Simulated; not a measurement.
# Preparing SrAl2S4 (Cccm) as a host crystal, part 2 of 3

Aim: the runs on the perfect crystal SrAl2S4 (Cccm) that a defect calculation needs first.

Plane-wave PAW DFT, PBEsol; single point of the host's primitive cell on a dense mesh (the session's first sound run).

So far: Starting point; Primitive cell on a dense mesh; Self-consistent run.

### Step 4. Defect free supercell relaxed from its symmetric sites

This cell, the one that will hold the defects, is built from the relaxed host. Its coarser k-points can move the atoms a little, so it is relaxed from the symmetric sites, as the reference for the test of stability.

This step: plane-wave PAW DFT, PBEsol; relaxation of the defect-free supercell from its symmetric sites.

Contents of pristine.symmetric/input.yaml:

```yaml
crystal:
  lattice:
    - [11.834171263, 10.3668170904, 0.0]
    - [-5.9170856315, 10.3668170904, 0.0]
    - [0.0, 0.0, 10.4147745214]
  atoms:
    - { symbol: Sr, position: [0.1666666667, 0.3333333333, 0.25] }
    - { symbol: Sr, position: [0.1666666667, 0.8333333333, 0.25] }
    - { symbol: Sr, position: [0.5, 0.0, 0.25] }
    - { symbol: Sr, position: [0.5, 0.5, 0.25] }
    - { symbol: Sr, position: [0.8333333333, 0.1666666667, 0.25] }
    - { symbol: Sr, position: [0.8333333333, 0.6666666667, 0.25] }
    - { symbol: Sr, position: [0.1666666667, 0.3333333333, 0.75] }
    - { symbol: Sr, position: [0.1666666667, 0.8333333333, 0.75] }
    - { symbol: Sr, position: [0.5, 0.0, 0.75] }
    - { symbol: Sr, position: [0.5, 0.5, 0.75] }
    - { symbol: Sr, position: [0.8333333333, 0.1666666667, 0.75] }
    - { symbol: Sr, position: [0.8333333333, 0.6666666667, 0.75] }
    - { symbol: Al, position: [0.0798757877, 0.1585472861, 0.0] }
    - { symbol: Al, position: [0.0798757877, 0.6585472861, 0.0] }
    - { symbol: Al, position: [0.413209121, 0.3252139528, 0.0] }
    - { symbol: Al, position: [0.413209121, 0.8252139528, 0.0] }
    - { symbol: Al, position: [0.7465424543, 0.4918806195, 0.0] }
    - { symbol: Al, position: [0.7465424543, 0.9918806195, 0.0] }
    - { symbol: Al, position: [0.2534575457, 0.0081193805, 0.0] }
    - { symbol: Al, position: [0.2534575457, 0.5081193805, 0.0] }
    - { symbol: Al, position: [0.586790879, 0.1747860472, 0.0] }
    - { symbol: Al, position: [0.586790879, 0.6747860472, 0.0] }
    - { symbol: Al, position: [0.9201242123, 0.3414527139, 0.0] }
    - { symbol: Al, position: [0.9201242123, 0.8414527139, 0.0] }
    - { symbol: Al, position: [0.0790729281, 0.1593501456, 0.5] }
    - { symbol: Al, position: [0.0790729281, 0.6593501456, 0.5] }
    - { symbol: Al, position: [0.4124062615, 0.3260168122, 0.5] }
    - { symbol: Al, position: [0.4124062615, 0.8260168122, 0.5] }
    - { symbol: Al, position: [0.7457395948, 0.4926834789, 0.5] }
    - { symbol: Al, position: [0.7457395948, 0.9926834789, 0.5] }
    - { symbol: Al, position: [0.2542604052, 0.0073165211, 0.5] }
    - { symbol: Al, position: [0.2542604052, 0.5073165211, 0.5] }
    - { symbol: Al, position: [0.5875937385, 0.1739831878, 0.5] }
    - { symbol: Al, position: [0.5875937385, 0.6739831878, 0.5] }
    - { symbol: Al, position: [0.9209270719, 0.3406498544, 0.5] }
    - { symbol: Al, position: [0.9209270719, 0.8406498544, 0.5] }
    - { symbol: S, position: [0.0607114441, 0.3539918753, 0.0] }
    - { symbol: S, position: [0.0607114441, 0.8539918753, 0.0] }
    - { symbol: S, position: [0.3940447775, 0.0206585419, 0.0] }
    - { symbol: S, position: [0.3940447775, 0.5206585419, 0.0] }
    - { symbol: S, position: [0.7273781108, 0.1873252086, 0.0] }
    - { symbol: S, position: [0.7273781108, 0.6873252086, 0.0] }
    - { symbol: S, position: [0.2726218892, 0.3126747914, 0.0] }
    - { symbol: S, position: [0.2726218892, 0.8126747914, 0.0] }
    - { symbol: S, position: [0.6059552225, 0.4793414581, 0.0] }
    - { symbol: S, position: [0.6059552225, 0.9793414581, 0.0] }
    - { symbol: S, position: [0.9392885559, 0.1460081247, 0.0] }
    - { symbol: S, position: [0.9392885559, 0.6460081247, 0.0] }
    - { symbol: S, position: [0.2157574355, 0.1989458839, 0.5] }
    - { symbol: S, position: [0.2157574355, 0.6989458839, 0.5] }
    - { symbol: S, position: [0.5490907688, 0.3656125506, 0.5] }
    - { symbol: S, position: [0.5490907688, 0.8656125506, 0.5] }
    - { symbol: S, position: [0.8824241022, 0.0322792172, 0.5] }
    - { symbol: S, position: [0.8824241022, 0.5322792172, 0.5] }
    - { symbol: S, position: [0.1175758978, 0.4677207828, 0.5] }
    - { symbol: S, position: [0.1175758978, 0.9677207828, 0.5] }
    - { symbol: S, position: [0.4509092312, 0.1343874494, 0.5] }
    - { symbol: S, position: [0.4509092312, 0.6343874494, 0.5] }
    - { symbol: S, position: [0.7842425645, 0.3010541161, 0.5] }
    - { symbol: S, position: [0.7842425645, 0.8010541161, 0.5] }
    - { symbol: S, position: [0.0, 0.25, 0.3348619159] }
    - { symbol: S, position: [0.0, 0.75, 0.3348619159] }
    - { symbol: S, position: [0.3333333333, 0.4166666667, 0.3348619159] }
    - { symbol: S, position: [0.3333333333, 0.9166666667, 0.3348619159] }
    - { symbol: S, position: [0.6666666667, 0.0833333333, 0.3348619159] }
    - { symbol: S, position: [0.6666666667, 0.5833333333, 0.3348619159] }
    - { symbol: S, position: [0.1666666667, 0.0833333333, 0.1651380841] }
    - { symbol: S, position: [0.1666666667, 0.5833333333, 0.1651380841] }
    - { symbol: S, position: [0.5, 0.25, 0.1651380841] }
    - { symbol: S, position: [0.5, 0.75, 0.1651380841] }
    - { symbol: S, position: [0.8333333333, 0.4166666667, 0.1651380841] }
    - { symbol: S, position: [0.8333333333, 0.9166666667, 0.1651380841] }
    - { symbol: S, position: [0.0, 0.25, 0.6651380841] }
    - { symbol: S, position: [0.0, 0.75, 0.6651380841] }
    - { symbol: S, position: [0.3333333333, 0.4166666667, 0.6651380841] }
    - { symbol: S, position: [0.3333333333, 0.9166666667, 0.6651380841] }
    - { symbol: S, position: [0.6666666667, 0.0833333333, 0.6651380841] }
    - { symbol: S, position: [0.6666666667, 0.5833333333, 0.6651380841] }
    - { symbol: S, position: [0.1666666667, 0.0833333333, 0.8348619159] }
    - { symbol: S, position: [0.1666666667, 0.5833333333, 0.8348619159] }
    - { symbol: S, position: [0.5, 0.25, 0.8348619159] }
    - { symbol: S, position: [0.5, 0.75, 0.8348619159] }
    - { symbol: S, position: [0.8333333333, 0.4166666667, 0.8348619159] }
    - { symbol: S, position: [0.8333333333, 0.9166666667, 0.8348619159] }
basis:
  ecutwfc: 420
  xc_grid: 2
hamiltonian:
  xc: pbesol
kpoints:
  mp_grid: { grid: [1, 1, 1] }
scf:
  occupations: { method: fermi_dirac, width: 0.01 }
  max_iter: 80
output:
  forces: true
relax:
  f_tol: 0.01
  max_steps: 60
  escape_saddle: false
checkpoint:
  write: "../pristine.symmetric.run"
  compress: false
  write_wavefunctions: false
  write_every: 100000
```

Run with:

```bash
$ dft run input.yaml --threads 4 --pin off --max-ram 7536MiB --backend cpu --events-out ev --progress --plain --runs-dir out
```

Numbers of over 12 decimals in the logs are rounded to 6 here.

The log of the run:

```text
[... repeated set-up lines and file paths are left out, and long positions are rounded to six places ...]
[...]
Crystal: 84 atoms, lattice volume = 1916.569 Å³
Basis set: ecut = 420 eV, 37457 PW (Γ), exchange–correlation on 216×160×144 points (8 copies of the dense FFT grid, shifted against one another)
Bands: 324, of which v1, the nominal top of the filled ones, is band 240 counted from 1 (239 counted from 0)
Symmetry: 24 space group operations
[...]
k-points: 1
[...]
SCF iter   1: F=—  HF=-97093.624600 eV  |F-HF|=—  |Δ(HF+E_count)|=         —  Δρ=3.37e-3  dr2=3.41e-1  ethr=1.77e-3  ⟨swp⟩=9.0  Hψ=1855  notcnv=0  defer=34
[...]
SCF iter   6: F=-97093.539305 eV  HF=-97093.539305 eV  |F-HF|=3.33e-7  |Δ(HF+E_count)|=   3.43e-6  Δρ=3.10e-6  dr2=2.59e-7  ethr=5.21e-10  ⟨swp⟩=4.0  Hψ=1036  notcnv=0
SCF 1 converged in 6 iterations: F = -97093.539305 eV  dr2 = 2.59e-7
[...]
relax step   1: F+E_penalty+E_count = -97093.53930508 eV  Δ(F+E_penalty+E_count) = +0.000e0 eV  max|allowed force component| = 6.562e-2 eV/Å  Δτ_max = 0.0000 Å  (6 SCF iters, dr2 threshold 2.50e-6 eV, accepted)
[... the SCF cycles and remarks between the steps are left out from here to the last step ...]
relax step   2: F+E_penalty+E_count = -97093.54309052 eV  Δ(F+E_penalty+E_count) = -3.785e-3 eV  max|allowed force component| = 3.822e-2 eV/Å  Δτ_max = 0.0089 Å  (5 SCF iters, dr2 threshold 2.69e-7 eV, accepted)
relax step   3: F+E_penalty+E_count = -97093.54534207 eV  Δ(F+E_penalty+E_count) = -2.252e-3 eV  max|allowed force component| = 1.590e-2 eV/Å  Δτ_max = 0.0027 Å  (5 SCF iters, accepted)
SCF iter   1: F=—  HF=-97093.542981 eV  |F-HF|=—  |Δ(HF+E_count)|=         —  Δρ=3.53e-5  dr2=2.72e-5  ethr=3.21e-8  ⟨swp⟩=4.0  Hψ=671  notcnv=0  defer=77
[...]
SCF iter   4: F=-97093.545494 eV  HF=-97093.545494 eV  |F-HF|=1.16e-9  |Δ(HF+E_count)|=   5.56e-9  Δρ=7.39e-7  dr2=1.18e-8  ethr=2.08e-11  ⟨swp⟩=4.0  Hψ=1036  notcnv=0
SCF 4 converged in 4 iterations: F = -97093.545494 eV  dr2 = 1.18e-8
relax step   4: F+E_penalty+E_count = -97093.54549369 eV  Δ(F+E_penalty+E_count) = -1.516e-4 eV  max|allowed force component| = 4.419e-3 eV/Å  Δτ_max = 0.0007 Å  (4 SCF iters, accepted)
SCF converged after 4 iterations
Free energy (F): -97093.545494 eV
[...]
Internal energy: -97093.545494 eV  (E = F + TS)
E sigma→0 (E₀):  -97093.545494 eV
Fermi energy:    6.341030 eV
[...]
--- Forces (eV/Å), atoms counted from 1 ---
  atom   1  Sr     0.00000000    -0.00000000     0.00028307
  atom   2  Sr    -0.00000000    -0.00000000     0.00028307
  atom   3  Sr     0.00000000     0.00000000     0.00028307
  atom   4  Sr     0.00000000    -0.00000000     0.00028307
  atom   5  Sr     0.00000000     0.00000000     0.00028307
  atom   6  Sr    -0.00000000     0.00000000     0.00028307
  atom   7  Sr     0.00000000    -0.00000000    -0.00028307
  atom   8  Sr     0.00000000    -0.00000000    -0.00028307
  atom   9  Sr    -0.00000000     0.00000000    -0.00028307
  atom  10  Sr    -0.00000000     0.00000000    -0.00028307
  atom  11  Sr    -0.00000000    -0.00000000    -0.00028307
  atom  12  Sr     0.00000000    -0.00000000    -0.00028307
  atom  13  Al     0.00345989     0.00179509     0.00000000
  atom  14  Al     0.00345989     0.00179509     0.00000000
  atom  15  Al     0.00345989     0.00179509    -0.00000000
  atom  16  Al     0.00345989     0.00179509     0.00000000
  atom  17  Al     0.00345989     0.00179509     0.00000000
  atom  18  Al     0.00345989     0.00179509     0.00000000
  atom  19  Al    -0.00345989    -0.00179509     0.00000000
  atom  20  Al    -0.00345989    -0.00179509     0.00000000
  atom  21  Al    -0.00345989    -0.00179509     0.00000000
  atom  22  Al    -0.00345989    -0.00179509    -0.00000000
  atom  23  Al    -0.00345989    -0.00179509     0.00000000
  atom  24  Al    -0.00345989    -0.00179509    -0.00000000
  atom  25  Al    -0.00441898     0.00120429    -0.00000000
  atom  26  Al    -0.00441898     0.00120429    -0.00000000
  atom  27  Al    -0.00441898     0.00120429    -0.00000000
  atom  28  Al    -0.00441898     0.00120429     0.00000000
  atom  29  Al    -0.00441898     0.00120429     0.00000000
  atom  30  Al    -0.00441898     0.00120429     0.00000000
  atom  31  Al     0.00441898    -0.00120429    -0.00000000
  atom  32  Al     0.00441898    -0.00120429    -0.00000000
  atom  33  Al     0.00441898    -0.00120429     0.00000000
  atom  34  Al     0.00441898    -0.00120429     0.00000000
  atom  35  Al     0.00441898    -0.00120429    -0.00000000
  atom  36  Al     0.00441898    -0.00120429     0.00000000
  atom  37  S      0.00019562     0.00219643    -0.00000000
  atom  38  S      0.00019562     0.00219643    -0.00000000
  atom  39  S      0.00019562     0.00219643    -0.00000000
  atom  40  S      0.00019562     0.00219643    -0.00000000
[...]
atom  73  S      0.00000000    -0.00000000    -0.00231411
  atom  74  S      0.00000000     0.00000000    -0.00231411
  atom  75  S      0.00000000    -0.00000000    -0.00231411
  atom  76  S      0.00000000    -0.00000000    -0.00231411
  atom  77  S      0.00000000     0.00000000    -0.00231411
  atom  78  S      0.00000000     0.00000000    -0.00231411
  atom  79  S      0.00000000    -0.00000000     0.00219925
  atom  80  S      0.00000000    -0.00000000     0.00219925
  atom  81  S      0.00000000     0.00000000     0.00219925
  atom  82  S      0.00000000     0.00000000     0.00219925
  atom  83  S     -0.00000000     0.00000000     0.00219925
  atom  84  S     -0.00000000     0.00000000     0.00219925
  max |Σ_I F_I| component: 3.90e-18 eV/Å
--- Relaxed structure (4 steps of the walk, 4 accepted, 0 SCFs on fresh bases) ---
  F+E_penalty+E_count = -97093.54549369 eV   max|allowed force component| = 4.419e-3 eV/Å
  atoms:
    - { symbol: Sr, position: [0.166667, 0.333333, 0.249923] }
    - { symbol: Sr, position: [0.166667, 0.833333, 0.249923] }
    - { symbol: Sr, position: [0.5, 0.0, 0.249923] }
    - { symbol: Sr, position: [0.5, 0.5, 0.249923] }
    - { symbol: Sr, position: [0.833333, 0.166667, 0.249923] }
    - { symbol: Sr, position: [0.833333, 0.666667, 0.249923] }
    - { symbol: Sr, position: [0.166667, 0.333333, 0.750077] }
    - { symbol: Sr, position: [0.166667, 0.833333, 0.750077] }
    - { symbol: Sr, position: [0.5, 0.0, 0.750077] }
    - { symbol: Sr, position: [0.5, 0.5, 0.750077] }
    - { symbol: Sr, position: [0.833333, 0.166667, 0.750077] }
    - { symbol: Sr, position: [0.833333, 0.666667, 0.750077] }
    - { symbol: Al, position: [0.079834, 0.158779, 0] }
    - { symbol: Al, position: [0.079834, 0.658779, 0] }
    - { symbol: Al, position: [0.413167, 0.325446, 0] }
    - { symbol: Al, position: [0.413167, 0.825446, 0] }
    - { symbol: Al, position: [0.746501, 0.492113, 0] }
    - { symbol: Al, position: [0.746501, 0.992113, 0] }
    - { symbol: Al, position: [0.253499, 0.007887, 0] }
    - { symbol: Al, position: [0.253499, 0.507887, 0] }
    - { symbol: Al, position: [0.586833, 0.174554, 0] }
    - { symbol: Al, position: [0.586833, 0.674554, 0] }
    - { symbol: Al, position: [0.920166, 0.341221, 0] }
    - { symbol: Al, position: [0.920166, 0.841221, 0] }
    - { symbol: Al, position: [0.079024, 0.159162, 0.5] }
    - { symbol: Al, position: [0.079024, 0.659162, 0.5] }
    - { symbol: Al, position: [0.412358, 0.325829, 0.5] }
    - { symbol: Al, position: [0.412358, 0.825829, 0.5] }
    - { symbol: Al, position: [0.745691, 0.492495, 0.5] }
    - { symbol: Al, position: [0.745691, 0.992495, 0.5] }
    - { symbol: Al, position: [0.254309, 0.007505, 0.5] }
    - { symbol: Al, position: [0.254309, 0.507505, 0.5] }
    - { symbol: Al, position: [0.587642, 0.174171, 0.5] }
    - { symbol: Al, position: [0.587642, 0.674171, 0.5] }
    - { symbol: Al, position: [0.920976, 0.340838, 0.5] }
    - { symbol: Al, position: [0.920976, 0.840838, 0.5] }
    - { symbol: S, position: [0.060716, 0.354463, 0] }
    - { symbol: S, position: [0.060716, 0.854463, 0] }
    - { symbol: S, position: [0.394049, 0.021129, 0] }
    - { symbol: S, position: [0.394049, 0.521129, 0] }
    - { symbol: S, position: [0.727382, 0.187796, 0] }
    - { symbol: S, position: [0.727382, 0.687796, 0] }
    - { symbol: S, position: [0.272618, 0.312204, 0] }
    - { symbol: S, position: [0.272618, 0.812204, 0] }
    - { symbol: S, position: [0.605951, 0.478871, 0] }
    - { symbol: S, position: [0.605951, 0.978871, 0] }
    - { symbol: S, position: [0.939284, 0.145537, 0] }
    - { symbol: S, position: [0.939284, 0.645537, 0] }
    - { symbol: S, position: [0.215526, 0.199534, 0.5] }
    - { symbol: S, position: [0.215526, 0.699534, 0.5] }
    - { symbol: S, position: [0.548859, 0.366201, 0.5] }
    - { symbol: S, position: [0.548859, 0.866201, 0.5] }
    - { symbol: S, position: [0.882193, 0.032867, 0.5] }
    - { symbol: S, position: [0.882193, 0.532867, 0.5] }
    - { symbol: S, position: [0.117807, 0.467133, 0.5] }
    - { symbol: S, position: [0.117807, 0.967133, 0.5] }
    - { symbol: S, position: [0.451141, 0.133799, 0.5] }
    - { symbol: S, position: [0.451141, 0.633799, 0.5] }
    - { symbol: S, position: [0.784474, 0.300466, 0.5] }
    - { symbol: S, position: [0.784474, 0.800466, 0.5] }
    - { symbol: S, position: [0.0, 0.25, 0.335023] }
    - { symbol: S, position: [2.7755575615628914e-17, 0.75, 0.335023] }
    - { symbol: S, position: [0.333333, 0.416667, 0.335023] }
    - { symbol: S, position: [0.333333, 0.916667, 0.335023] }
    - { symbol: S, position: [0.666667, 0.083333, 0.335023] }
    - { symbol: S, position: [0.666667, 0.583333, 0.335023] }
    - { symbol: S, position: [0.166667, 0.083333, 0.164834] }
    - { symbol: S, position: [0.166667, 0.583333, 0.164834] }
    - { symbol: S, position: [0.5, 0.25, 0.164834] }
    - { symbol: S, position: [0.5, 0.750000, 0.164834] }
    - { symbol: S, position: [0.833333, 0.416667, 0.164834] }
    - { symbol: S, position: [0.833333, 0.916667, 0.164834] }
    - { symbol: S, position: [0.0, 0.25, 0.664977] }
    - { symbol: S, position: [2.7755575615628914e-17, 0.75, 0.664977] }
    - { symbol: S, position: [0.333333, 0.416667, 0.664977] }
    - { symbol: S, position: [0.333333, 0.916667, 0.664977] }
    - { symbol: S, position: [0.666667, 0.083333, 0.664977] }
    - { symbol: S, position: [0.666667, 0.583333, 0.664977] }
    - { symbol: S, position: [0.166667, 0.083333, 0.835166] }
    - { symbol: S, position: [0.166667, 0.583333, 0.835166] }
    - { symbol: S, position: [0.5, 0.25, 0.835166] }
    - { symbol: S, position: [0.5, 0.750000, 0.835166] }
    - { symbol: S, position: [0.833333, 0.416667, 0.835166] }
    - { symbol: S, position: [0.833333, 0.916667, 0.835166] }
```

It took 16 s on 4 threads of Intel Xeon 6975P-C (Granite Rapids), shared host; peak memory 2 GiB.

Relaxation path:

```tsv
step	energy less that of the first step (eV)	largest force component (eV/Å)
1	0.0000	0.0656
2	-0.0038	0.0382
3	-0.0060	0.0159
4	-0.0062	0.0044
```

The run keeps the 24 symmetry operations that it works with, so distortions that break them were not tested.

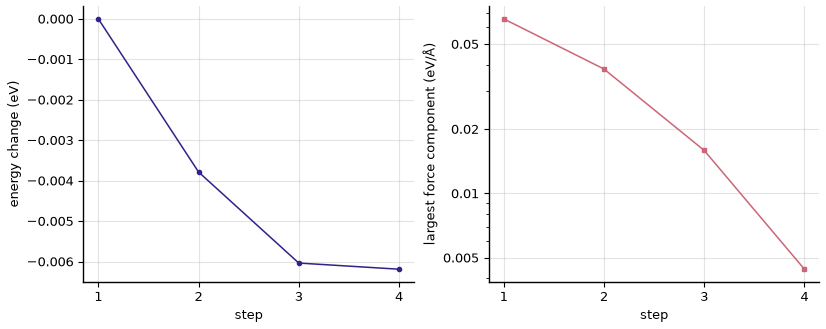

Energy and largest force along the relaxation.

First to last step the energy falls by 0.006 eV; the largest move, 0.007 Å, is that of S55 and 11 other atoms alike.

(Part 2 of 3 ends here.)

[Logs are printed without paths, hosts, clocks, repeated set-up lines and the standing remarks that a program may print on its own settings, such as how far it seeks lower states.]

[Hosts, paths, dates, database ids (printed as entryN), source tags and the programs' standing remarks are cut or masked in the printed files.]

[Runs of the host that timed out are not shown.]

[For some hosts the program warned that the k-mesh of the response run may be too coarse for force constants and the static dielectric constant; such warnings are not always shown.]
